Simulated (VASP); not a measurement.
# Mesh, vacuum, cutoff and functional for a few sheets of MgI2, part 3 of 5

How far does the level below the vacuum of a few sheets of MgI2 depend on the numerical settings, and how far on the functional?

VASP 6.6.1, plane waves and PAW; the level of theory is named at each step.

So far. Step 5 (Another mesh, mesh points along a 12, k-mesh 12×12×1): Against the base run its depth below the vacuum changes by +0.00 eV and the energy by -0.0 meV an atom. Step 9 (Another vacuum, vacuum width 24): Against the base run its depth below the vacuum changes by +0.00 eV and the energy by -0.1 meV an atom.

### Step 10. Comparing the runs

Times are for 4 MPI ranks of Intel Xeon 6975P-C (Granite Rapids), shared host. The series side by side:

| no. | vacuum width | electronic cycles | pressure (GPa) | VBM (eV) | CBM (eV) | least direct gap on the k-mesh (eV) | time | memory (GiB) |
| --- | --- | --- | --- | --- | --- | --- | --- | --- |
| 1 | 5 | 13 | 0.3146 | 1.450 | 4.979 | 3.665 | 7.2 s | 0.69 |
| 2 | 8 | 15 | 0.2790 | 0.1798 | 3.711 | 3.77 | 8.8 s | 0.76 |
| 3 | 24 | 21 | 0.1451 | -2.842 | 0.6892 | 3.801 | 20 s | 1.1 |

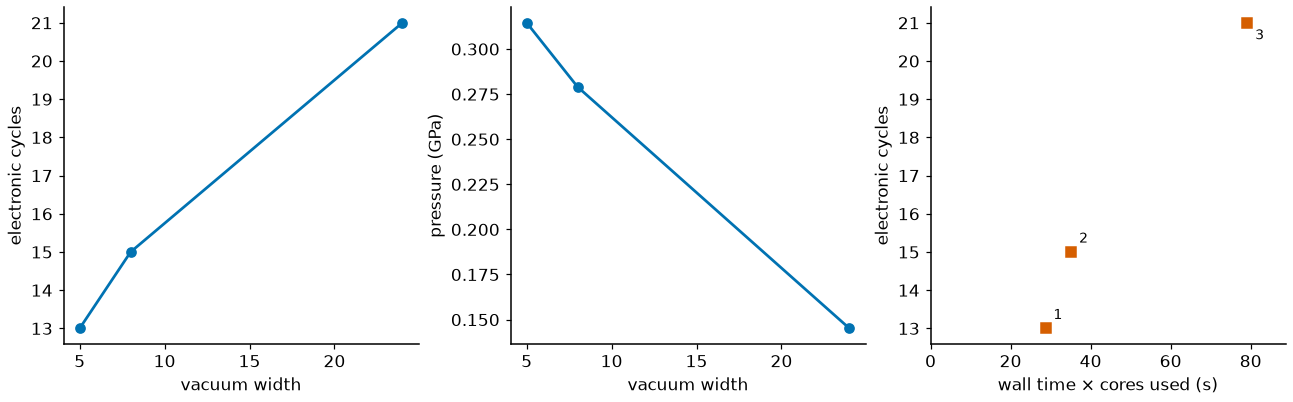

The series as plots; the last panel sets the first result against cost, with the runs numbered as in the table.

### Step 11. A lower cutoff, ENCUT 210

A lower cutoff is cheaper, and the test is whether a potential difference survives it better than the total energy.

File INCAR:

```
SYSTEM = MgI2
PREC = Normal
ENCUT = 210
EDIFF = 1E-06
NELM = 120
ISMEAR = 0
SIGMA = 0.05
LREAL = .FALSE.
ALGO = Normal
GGA = PE
NBANDS = 22
LORBIT = 11
LWAVE = .FALSE.
LCHARG = .FALSE.
KPAR = 4
LASPH = .TRUE.
IDIPOL = 3
LDIPOL = .TRUE.
DIPOL = 0.5 0.5 0.5
LVHAR = .TRUE.
LVACPOTAV = .TRUE.
```

File POSCAR:

```
MgI2
1.0
    4.1400000000      0.0000000000      0.0000000000
   -2.0700000000      3.5853451720      0.0000000000
    0.0000000000      0.0000000000     25.3200000000
I Mg
4 2
Direct
    0.3333333330      0.6666666670      0.7037914690
    0.6666666670      0.3333333330      0.5679304900
    0.3333333330      0.6666666670      0.4320695100
    0.6666666670      0.3333333330      0.2962085310
    0.0000000000      0.0000000000      0.6358609790
    0.0000000000      0.0000000000      0.3641390210
```

File KPOINTS:

```
Automatic mesh
0
Gamma
9 9 1
0 0 0
```

Potentials, in the order of the species: I and Mg (PBE family, release 64).

Command:

```console
$ mpirun -np 4 vasp_std
```

What it wrote:

```text
[... set-up lines as in an earlier step ...]
 entering main loop
       N       E                     dE             d eps       ncg     rms          rms(c)
DAV:   1     0.148522978913E+03    0.14852E+03   -0.65369E+03   528   0.527E+02
DAV:   2     0.202922919594E+01   -0.14649E+03   -0.14067E+03   788   0.136E+02
DAV:   3    -0.150760885432E+02   -0.17105E+02   -0.17032E+02   672   0.527E+01
DAV:   4    -0.157122337633E+02   -0.63615E+00   -0.63585E+00   738   0.128E+01
[...]
DAV:  19    -0.153962497804E+02   -0.29141E-05   -0.35801E-08   402   0.934E-04    0.256E-03
DAV:  20    -0.153962523198E+02   -0.25395E-05   -0.54437E-08   408   0.916E-04    0.369E-04
DAV:  21    -0.153962527592E+02   -0.43938E-06   -0.11215E-08   384   0.442E-04
 [... a notice as in an earlier step ...]

   1 F= -.15396253E+02 E0= -.15396253E+02  d E =-.386144E-12
```

The job ended after 9 s (4 MPI ranks of Intel Xeon 6975P-C (Granite Rapids), shared host; peak memory 0.63 GiB).

From OUTCAR (step 11):

```text
  Total        0.7771803      0.7771803     -0.3846738     -0.0000000      0.0000000      0.0000000
  in kB        3.3131212      3.3131212     -1.6398651     -0.0000000      0.0000000      0.0000000
  external PRESSURE =       1.6621258 kB  Pullay stress =       0.0000000 kB

 POSITION                                       TOTAL-FORCE (eV/Angst)
 -----------------------------------------------------------------------------------
     -0.00000      2.39023     17.82000         0.000000     -0.000000     -0.122714
      2.07000      1.19512     14.38000        -0.000000      0.000000      0.254447
     -0.00000      2.39023     10.94000         0.000000     -0.000000     -0.254447
      2.07000      1.19512      7.50000        -0.000000      0.000000      0.122714
      0.00000      0.00000     16.10000         0.000000     -0.000000      0.015252
      0.00000      0.00000      9.22000        -0.000000      0.000000     -0.015252
 -----------------------------------------------------------------------------------
    total drift:                                0.000000     -0.000000      0.000000

  FREE ENERGIE OF THE ION-ELECTRON SYSTEM (eV)
  ---------------------------------------------------
  free  energy   TOTEN  =       -15.3962527592 eV

  energy  without entropy=      -15.3962527592  energy(sigma->0) =      -15.39625276

[... 1 part as in an earlier step ...]

[... 2 further parts left out ...]
[key lines of the parts left out:]
E-fermi :  -1.3802
```

This step gave:

```yaml
fermi_energy: -1.380 eV
vacuum_levels: 4.689, 4.689 eV
ionisation_potentials_of_the_upper_and_lower_face: 6.300, 6.300 eV
electron_affinities_of_the_upper_and_lower_face: 2.767, 2.767 eV
highest_filled_level_below_the_vacuum: 6.300 eV
gap_on_the_k_mesh: 3.533 eV
least_direct_gap_on_the_k_mesh: 3.802 eV
```

Against the base run its depth below the vacuum changes by -0.00 eV and the energy by +1.3 meV an atom.

### Step 12. A lower cutoff, ENCUT 280

INCAR: that of step 11 with these lines changed.

```diff
@@ -2,3 +2,3 @@
 PREC = Normal
-ENCUT = 210
+ENCUT = 280
 EDIFF = 1E-06
```

POSCAR is that of step 11.

KPOINTS is that of step 11.

Command:

```console
$ mpirun -np 4 vasp_std
```

What it wrote:

```text
[... set-up lines as in an earlier step ...]
 entering main loop
       N       E                     dE             d eps       ncg     rms          rms(c)
DAV:   1     0.166500182585E+03    0.16650E+03   -0.74254E+03   536   0.652E+02
DAV:   2     0.486893347910E+01   -0.16163E+03   -0.15459E+03   778   0.147E+02
DAV:   3    -0.149154026595E+02   -0.19784E+02   -0.19675E+02   654   0.567E+01
DAV:   4    -0.157179441566E+02   -0.80254E+00   -0.80198E+00   742   0.144E+01
[...]
DAV:  19    -0.154036717603E+02   -0.34200E-05   -0.33972E-08   396   0.878E-04    0.287E-03
DAV:  20    -0.154036750366E+02   -0.32763E-05   -0.68199E-08   396   0.101E-03    0.457E-04
DAV:  21    -0.154036755228E+02   -0.48619E-06   -0.12562E-08   402   0.482E-04
 [... a notice as in an earlier step ...]

   1 F= -.15403676E+02 E0= -.15403676E+02  d E =-.504377E-12
```

The job ended after 11 s (4 MPI ranks; peak memory 0.74 GiB; 41 s of CPU time).

Parts of OUTCAR (step 12):

```text
  Total        0.8666661      0.8666661     -0.2964417     -0.0000000      0.0000000     -0.0000000
  in kB        3.6945995      3.6945995     -1.2637318     -0.0000000      0.0000000     -0.0000000
  external PRESSURE =       2.0418224 kB  Pullay stress =       0.0000000 kB

 POSITION                                       TOTAL-FORCE (eV/Angst)
 -----------------------------------------------------------------------------------
     -0.00000      2.39023     17.82000         0.000000     -0.000000     -0.122667
      2.07000      1.19512     14.38000         0.000000     -0.000000      0.253698
     -0.00000      2.39023     10.94000        -0.000000      0.000000     -0.253698
      2.07000      1.19512      7.50000        -0.000000      0.000000      0.122667
      0.00000      0.00000     16.10000        -0.000000      0.000000      0.015598
      0.00000      0.00000      9.22000         0.000000      0.000000     -0.015598
 -----------------------------------------------------------------------------------
    total drift:                                0.000000     -0.000000     -0.000000

  FREE ENERGIE OF THE ION-ELECTRON SYSTEM (eV)
  ---------------------------------------------------
  free  energy   TOTEN  =       -15.4036755228 eV

  energy  without entropy=      -15.4036755228  energy(sigma->0) =      -15.40367552

[... 1 part as in an earlier step ...]

[... 2 further parts left out ...]
[key lines of the parts left out:]
E-fermi :  -1.3820
```

Numbers from this step:

```yaml
fermi_energy: -1.382 eV
vacuum_levels: 4.69, 4.69 eV
ionisation_potentials_of_the_upper_and_lower_face: 6.301, 6.301 eV
electron_affinities_of_the_upper_and_lower_face: 2.770, 2.770 eV
highest_filled_level_below_the_vacuum: 6.301 eV
gap_on_the_k_mesh: 3.531 eV
least_direct_gap_on_the_k_mesh: 3.801 eV
```

Against the base run its depth below the vacuum changes by -0.00 eV and the energy by +0.1 meV an atom.

### Step 13. Another smearing width, SIGMA 0.02

The width trades sharpness at the Fermi level against the mesh needed.

INCAR: that of step 12 with these lines changed.

```diff
@@ -2,3 +2,3 @@
 PREC = Normal
-ENCUT = 280
+ENCUT = 350
 EDIFF = 1E-06
@@ -6,3 +6,3 @@
 ISMEAR = 0
-SIGMA = 0.05
+SIGMA = 0.02
 LREAL = .FALSE.
```

POSCAR is that of step 12.

KPOINTS is that of step 12.

Command:

```console
$ mpirun -np 4 vasp_std
```

What it wrote:

```text
[... set-up lines as in an earlier step ...]
 entering main loop
       N       E                     dE             d eps       ncg     rms          rms(c)
DAV:   1     0.187000131325E+03    0.18700E+03   -0.83509E+03   528   0.781E+02
DAV:   2     0.784773996222E+01   -0.17915E+03   -0.17216E+03   782   0.155E+02
DAV:   3    -0.147666079951E+02   -0.22614E+02   -0.22501E+02   666   0.618E+01
DAV:   4    -0.157159674805E+02   -0.94936E+00   -0.94845E+00   762   0.155E+01
DAV:   5    -0.157298480692E+02   -0.13881E-01   -0.13878E-01   656   0.230E+00    0.559E+00
DAV:   6    -0.154597139561E+02    0.27013E+00   -0.34951E-01   618   0.242E+00    0.390E+00
[... 3 cycles as in an earlier step ...]
DAV:  10    -0.154042289893E+02    0.15802E-03   -0.65093E-04   636   0.160E-01    0.968E-02
DAV:  11    -0.154042428305E+02   -0.13841E-04   -0.97428E-05   630   0.424E-02    0.364E-02
DAV:  12    -0.154042658505E+02   -0.23020E-04   -0.12951E-05   624   0.209E-02    0.401E-02
DAV:  13    -0.154042774935E+02   -0.11643E-04   -0.16368E-06   466   0.617E-03    0.941E-03
DAV:  14    -0.154043008030E+02   -0.23309E-04   -0.59274E-06   616   0.103E-02    0.277E-02
DAV:  15    -0.154043050800E+02   -0.42770E-05   -0.79766E-07   456   0.434E-03    0.151E-02
DAV:  16    -0.154043114007E+02   -0.63207E-05   -0.63448E-07   432   0.323E-03    0.422E-03
[... 2 cycles as in an earlier step ...]
DAV:  19    -0.154043306370E+02   -0.30334E-05   -0.31327E-08   402   0.851E-04    0.272E-03
DAV:  20    -0.154043342601E+02   -0.36231E-05   -0.65113E-08   402   0.966E-04    0.318E-04
DAV:  21    -0.154043350462E+02   -0.78609E-06   -0.19089E-08   390   0.549E-04
 [... a notice as in an earlier step ...]

   1 F= -.15404335E+02 E0= -.15404335E+02  d E =-.199059E-13
```

The job ended after 14 s (4 MPI ranks; peak memory 0.95 GiB; 55 s of CPU time).

Parts of OUTCAR (step 13):

```text
  Total        0.8481650      0.8481650     -0.3110887      0.0000000     -0.0000000      0.0000000
  in kB        3.6157292      3.6157292     -1.3261718      0.0000000     -0.0000000      0.0000000
  external PRESSURE =       1.9684288 kB  Pullay stress =       0.0000000 kB

 POSITION                                       TOTAL-FORCE (eV/Angst)
 -----------------------------------------------------------------------------------
     -0.00000      2.39023     17.82000         0.000000      0.000000     -0.124122
      2.07000      1.19512     14.38000        -0.000000      0.000000      0.255492
     -0.00000      2.39023     10.94000         0.000000     -0.000000     -0.255492
      2.07000      1.19512      7.50000        -0.000000     -0.000000      0.124122
      0.00000      0.00000     16.10000        -0.000000      0.000000      0.015753
      0.00000      0.00000      9.22000        -0.000000     -0.000000     -0.015753
 -----------------------------------------------------------------------------------
    total drift:                                0.000000     -0.000000      0.000000

  FREE ENERGIE OF THE ION-ELECTRON SYSTEM (eV)
  ---------------------------------------------------
  free  energy   TOTEN  =       -15.4043350462 eV

  energy  without entropy=      -15.4043350462  energy(sigma->0) =      -15.40433505

[... 2 parts as in an earlier step ...]

[... 1 further part left out ...]
[key lines of the parts left out:]
E-fermi :  -1.5149
```

Numbers from this step:

| Quantity | Value |
| --- | --- |
| Fermi energy | -1.515 eV |
| ionisation potentials of the upper and lower face | 6.302, 6.302 eV |
| electron affinities of the upper and lower face | 2.771, 2.771 eV |
| highest filled level below the vacuum | 6.302 eV |

Against the base run its depth below the vacuum changes by +0.00 eV and the energy by +0.0 meV an atom.

### Step 14. Another smearing width, SIGMA 0.4

INCAR: that of step 13 with these lines changed.

```diff
@@ -6,3 +6,3 @@
 ISMEAR = 0
-SIGMA = 0.02
+SIGMA = 0.4
 LREAL = .FALSE.
```

POSCAR is that of step 13.

KPOINTS is that of step 13.

Command:

```console
$ mpirun -np 4 vasp_std
```

What it wrote:

```text
[... set-up lines as in an earlier step ...]
 entering main loop
       N       E                     dE             d eps       ncg     rms          rms(c)
DAV:   1     0.186900336164E+03    0.18690E+03   -0.83509E+03   528   0.781E+02
DAV:   2     0.784773996212E+01   -0.17905E+03   -0.17176E+03   782   0.155E+02
[... 3 cycles as in an earlier step ...]
DAV:   6    -0.154597139562E+02    0.27013E+00   -0.34951E-01   618   0.242E+00    0.390E+00
DAV:   7    -0.154215875362E+02    0.38126E-01   -0.47736E-01   600   0.289E+00    0.822E-01
[... 3 cycles as in an earlier step ...]
DAV:  11    -0.154042428306E+02   -0.13841E-04   -0.97428E-05   630   0.424E-02    0.364E-02
DAV:  12    -0.154042658503E+02   -0.23020E-04   -0.12951E-05   624   0.209E-02    0.401E-02
[... 1 cycle as in an earlier step ...]
DAV:  14    -0.154043008028E+02   -0.23309E-04   -0.59274E-06   616   0.103E-02    0.277E-02
DAV:  15    -0.154043050799E+02   -0.42771E-05   -0.79765E-07   456   0.434E-03    0.151E-02
DAV:  16    -0.154043114009E+02   -0.63210E-05   -0.63448E-07   432   0.323E-03    0.422E-03
DAV:  17    -0.154043248759E+02   -0.13475E-04   -0.16111E-06   484   0.423E-03    0.567E-03
DAV:  18    -0.154043276034E+02   -0.27275E-05   -0.12104E-07   444   0.162E-03    0.264E-03
DAV:  19    -0.154043306370E+02   -0.30336E-05   -0.31317E-08   402   0.851E-04    0.272E-03
DAV:  20    -0.154043342602E+02   -0.36233E-05   -0.65108E-08   402   0.966E-04    0.318E-04
DAV:  21    -0.154043350462E+02   -0.78595E-06   -0.19081E-08   390   0.549E-04
 [... a notice as in an earlier step ...]

   1 F= -.15404335E+02 E0= -.15404335E+02  d E =-.150240E-09
```

Wall time 13 s (4 MPI ranks); peak memory 0.94 GiB; 48 s of CPU time.

Parts of OUTCAR (step 14):

```text
  Total        0.8481650      0.8481650     -0.3110887      0.0000000      0.0000000      0.0000000
  in kB        3.6157293      3.6157293     -1.3261718      0.0000000      0.0000000      0.0000000
  external PRESSURE =       1.9684289 kB  Pullay stress =       0.0000000 kB

 POSITION                                       TOTAL-FORCE (eV/Angst)
 -----------------------------------------------------------------------------------
     -0.00000      2.39023     17.82000         0.000000     -0.000000     -0.124122
      2.07000      1.19512     14.38000        -0.000000     -0.000000      0.255492
     -0.00000      2.39023     10.94000         0.000000      0.000000     -0.255492
      2.07000      1.19512      7.50000        -0.000000      0.000000      0.124122
      0.00000      0.00000     16.10000        -0.000000      0.000000      0.015753
      0.00000      0.00000      9.22000         0.000000     -0.000000     -0.015753
 -----------------------------------------------------------------------------------
    total drift:                                0.000000     -0.000000      0.000000

  energy  without entropy=      -15.4043350460  energy(sigma->0) =      -15.40433505

[... 3 parts as in an earlier step ...]

[... 1 further part left out ...]
[key lines of the parts left out:]
E-fermi :   0.1827
```

This step gave:

| Item | Value |
| --- | --- |
| Fermi energy | 0.1827 eV |

Against the base run its depth below the vacuum changes by +0.00 eV and the energy by +0.0 meV an atom.

[end of part 3 of 5]

[Lines on the potential files, build, host, timing and source positions are cut from VASP's logs without a mark.]

[Logs are printed without paths, hosts, clocks, repeated set-up lines and the standing remarks that a program may print on its own settings, such as how far it seeks lower states.]

[Hosts, paths, dates, database ids (printed as entryN), source tags and the programs' standing remarks are cut or masked in the printed files.]

[Runs that stopped without an error message from VASP are left out.]

[In band tables of VASP the shares of atoms and orbitals are scaled to a sum of 1 inside the atoms' spheres.]
